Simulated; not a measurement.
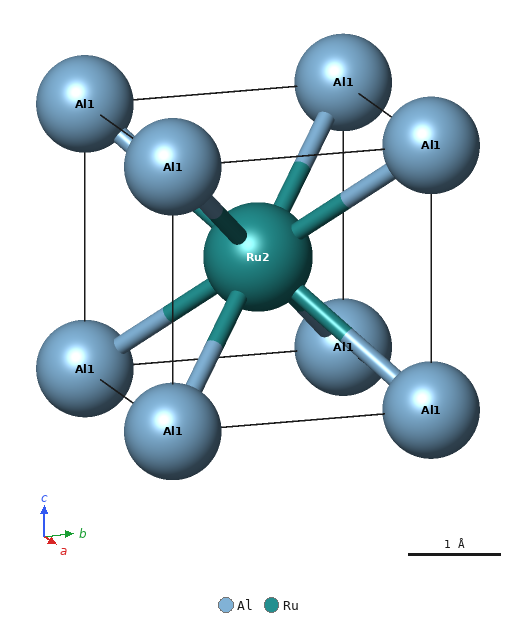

**Figure 1.** The input geometry (ball-and-stick view of the cell of the calculation, seen slightly off an axis; atoms are numbered from 1 in the order of the input). An atom can appear more than once, as a periodic image. Near neighbours in the periodic cell (some may lie outside the picture): Al has 8 Ru at 2.59 Å; Ru has 8 Al at 2.59 Å.

## AlRu: single-point calculation

- system: AlRu (Pm-3m, 2 atoms in the cell)
- method: DFT r2SCAN, scalar-relativistic, plane waves, PAW, no spin polarisation

The structure derives from an entry of the Crystallography Open Database. Figures and captions count atoms from 1; the log counts them from 0 in places.

Input
```yaml
crystal:
  lattice:
    - [2.9916, 0.0, 0.0]
    - [0.0, 2.9916, 0.0]
    - [0.0, 0.0, 2.9916]
  atoms:
    - { symbol: Al, position: [0.0, 0.0, 0.0] }
    - { symbol: Ru, position: [0.5, 0.5, 0.5] }
basis:
  ecutwfc: 500
kpoints:
  mp_grid: { grid: [6, 6, 6] }
hamiltonian:
  xc: r2scan
scf:
  occupations: { method: gaussian, width: 0.1 }
output:
  forces: true
  stress: true
  eigenvalues: true
```

Machine: 2 threads of Arm Neoverse V2, 24 GiB of memory available, shared host.

Run as:
```bash
dft run input.yaml --threads 2 --pin off --max-ram 5120MiB --backend cpu --events-out ev --progress --plain --runs-dir out
```

What the program printed
```
Engine: dft, aarch64-unknown-linux-gnu
Pseudopotentials: kind: paw
Pseudopotential: Al, paw, valence charge 3, recommended cutoff 500 eV (meta_gga), Al.paw
Pseudopotential: Ru, paw, valence charge 16, recommended cutoff 500 eV (meta_gga), Ru.paw
Functional definition: r2SCAN
  parameter k0 = 0.174
  parameter k1 = 0.065
  parameter a1 = 4.9479
  exchange = r2scan_x(k0 = k0, k1 = k1, a1 = a1)
  correlation = r2scan_c
Crystal: 2 atoms, lattice volume = 26.774 Å³
Basis set: ecut = 500 eV, 691 PW (Γ), exchange–correlation on 96×96×96 points (64 copies of the dense FFT grid, shifted against one another)
Bands: 14, of which v1, the nominal top of the filled ones, is band 10 counted from 1 (9 counted from 0)
Symmetry: 48 space group operations
Space group: Pm-3m (ITA 221), of the structure as read, at distance tolerance 3.0e-5 Å
k-points: 20 of 216
Non-local potential: Al, projectors of the file, l = 0: 2, l = 1: 2, l = 2: 1
Non-local potential: Ru, projectors of the file, l = 0: 3, l = 1: 2, l = 2: 2, l = 3: 1
PAW form: soft (Blöchl's): semilocal exchange-correlation on the pseudo side does not see the compensation charge
PAW frozen core: Al, regenerated for the run's functional (the file was generated under x = pbe(κ = 0.804, μ = 0.2195149727645171), c = pbe(β = 0.06672455060314922))
PAW frozen core: Ru, regenerated for the run's functional (the file was generated under x = pbe(κ = 0.804, μ = 0.2195149727645171), c = pbe(β = 0.06672455060314922))
PAW one-centre angular grid: Al, 302 points (default); XC on 160 Gauss nodes
PAW one-centre angular grid: Ru, 590 points (default); XC on 160 Gauss nodes
Initial density: superposition of atomic densities (neutral atoms: chi_scale 0, normalization atom), corrected by the library's trained network
Initial wavefunctions: pseudopotential atomic-orbital guess
Functional: x = r2scan, c = r2scan; τ floored in thin density (d = 2e-4 eV/Å³)
SCF iter   1: F=—  HF=-6432.515178 eV  |F-HF|=—  |Δ(HF+E_count)|=         —  Δρ=9.03e-3  dr2=9.76e-3  dr2_τ=1.85e-2  ethr=1.77e-3  ⟨swp⟩=5.0  Hψ=1506  notcnv=0
preconditioner: auto → none  [metal: Δε(μ)=0.076 eV  Ē_g=9.501 eV  σ=0.100 eV  W_gap=0.38  n_scr=6 (ndim 8)  ℏωp=23.8 eV  f_vac=0.000  D(μ)=2.76/eV (n_scr^D=32)  sad-step TF]
SCF iter   2: F=—  HF=-6432.532876 eV  |F-HF|=—  |Δ(HF+E_count)|=   1.77e-2  Δρ=4.73e-3  dr2=3.97e-3  dr2_τ=9.31e-5  ethr=5.14e-5  ⟨swp⟩=2.0  Hψ=699  notcnv=0  defer=3
SCF iter   3: F=—  HF=-6432.533627 eV  |F-HF|=—  |Δ(HF+E_count)|=   7.51e-4  Δρ=4.72e-3  dr2=7.98e-3  dr2_τ=6.11e-4  ethr=2.09e-5  ⟨swp⟩=2.0  Hψ=394  notcnv=0  defer=3
SCF iter   4: F=—  HF=-6432.531885 eV  |F-HF|=—  |Δ(HF+E_count)|=   1.74e-3  Δρ=4.93e-4  dr2=2.80e-5  dr2_τ=9.35e-6  ethr=2.09e-5  ⟨swp⟩=2.4  Hψ=398  notcnv=0  defer=3
SCF iter   5: F=—  HF=-6432.531896 eV  |F-HF|=—  |Δ(HF+E_count)|=   1.10e-5  Δρ=1.65e-4  dr2=6.98e-6  dr2_τ=2.65e-7  ethr=1.47e-7  ⟨swp⟩=2.5  Hψ=453  notcnv=0  defer=3
SCF iter   6: F=-6432.531896 eV  HF=-6432.531896 eV  |F-HF|=1.01e-8  |Δ(HF+E_count)|=   1.55e-7  Δρ=1.52e-5  dr2=2.37e-8  dr2_τ=1.30e-8  ethr=5.26e-10  ⟨swp⟩=4.7  Hψ=1298  notcnv=0
SCF 1 converged in 6 iterations: F = -6432.531896 eV  dr2 = 2.37e-8
  greatest PAW one-centre occupation: 0.997 electrons in one spin orbital (limit 2), on the Ru atom at site 1 (counted from 0), in its partial waves of l = 1
```

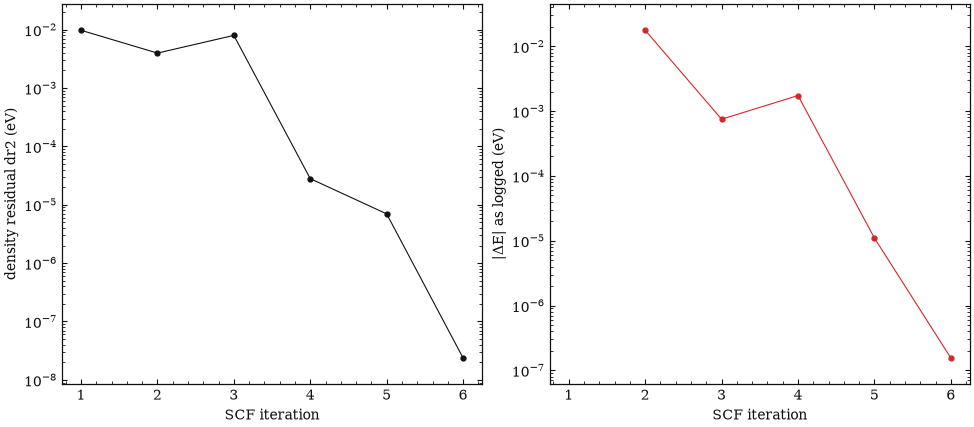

**Figure 2.** Convergence of the self-consistent field: density residual dr2 and size of the energy change against the SCF iteration. The residual comes down, with one marked jump up, by a factor of about 2, at step 3.

```
SCF converged after 6 iterations
Free energy (F): -6432.531896 eV
Harris-Foulkes:  -6432.531896 eV  (|F-HF|=1.01e-8)
Internal energy: -6432.517997 eV  (E = F + TS)
E sigma→0 (E₀):  -6432.524947 eV
Entropy (-TS):   -0.013900 eV (-6.950 meV/atom)
Fermi energy:    15.835890 eV
--- Per-component energies (eV) ---
  E_band       = -136.452581
  E_kinetic    = 542.999203
  E_local      = -1797.179175  (includes V_loc(G=0)·N_el)
  E_nonlocal   = 353.777933
  E_hartree    = 639.045105
  E_xc         = -222.818298
  E_vxc        = -301.335525  (∫ρ·V_xc dr)
  E_paw        = -3953.148020  (= ΣΔE_a)
  E_vpaw       = -233.430648  (= ΣTr[D̂ρ^β])
  E_aug_tail   = 0.000094  (compensation charges beyond the density's cutoff)
  E_vtau       = 20.629987  (kinetic-family band-sum trace: ∫τ·v_τ [+ j·A + Jᵃ·Aᵃ] dr)
  E_ewald      = -1994.823776
  E_core_change = -0.371064  (= ΣΔE_core)
  E_smearing   = -0.013900  (= −TS)
  E_closure    = -0.000000  (closes the sum)
  Σ components = -6432.531896   (vs F -6432.531896, Δ=0.00e0)
--- Forces (eV/Å), atoms counted from 1 ---
  atom   1  Al    -0.00000000     0.00000000     0.00000000
  atom   2  Ru     0.00000000    -0.00000000    -0.00000000
  max |Σ_I F_I| component: 8.85e-29 eV/Å
--- Stress (GPa, compression-positive) ---
       -2.086816      -0.000000       0.000000
       -0.000000      -2.086816       0.000000
        0.000000       0.000000      -2.086816
  P = ⅓ Tr σ = -2.0868 GPa (-20.868 kbar)
--- Band table (eV; the first three rows and the last of 20) ---
  k-point 0: bands = ["-57.9556", "-27.1197", "-27.1197", "-27.1197", "5.8093", "12.2752", "12.2752", "16.1360", "16.1360", "16.1360", "22.4806", "22.4806", "22.4806", "27.4068"]
  k-point 1: bands = ["-57.9512", "-27.1777", "-27.1147", "-27.1147", "6.3626", "12.4000", "12.4693", "15.5484", "15.5484", "16.1996", "20.5026", "23.4937", "23.4937", "26.3145"]
  k-point 2: bands = ["-57.9423", "-27.2925", "-27.1048", "-27.1048", "7.8896", "11.9375", "12.9024", "14.6479", "14.6479", "16.3306", "18.6702", "24.4982", "25.6669", "25.6669"]
  k-point 19: bands = ["-57.9037", "-27.2938", "-27.2938", "-27.2938", "11.0564", "11.0564", "11.0564", "17.7605", "17.7605", "19.1490", "20.2940", "20.2940", "20.2940", "24.9206"]
```

Key numbers

| quantity | value |
| --- | --- |
| outcome | converged |
| space group (tolerance 0.01 Å) | Pm-3m (221) |
| electrons treated | 19 |
| free energy | −6432.5319 eV |
| Fermi energy | 15.836 eV |
| gap on the k-point mesh | none (metallic) |
| pressure | −2.09 GPa |
| largest force (length of the vector) | under 0.001 eV/Å |
| wall time | 0.96 s (CPU time 1.7 s) |
| peak memory | 0.33 GiB |
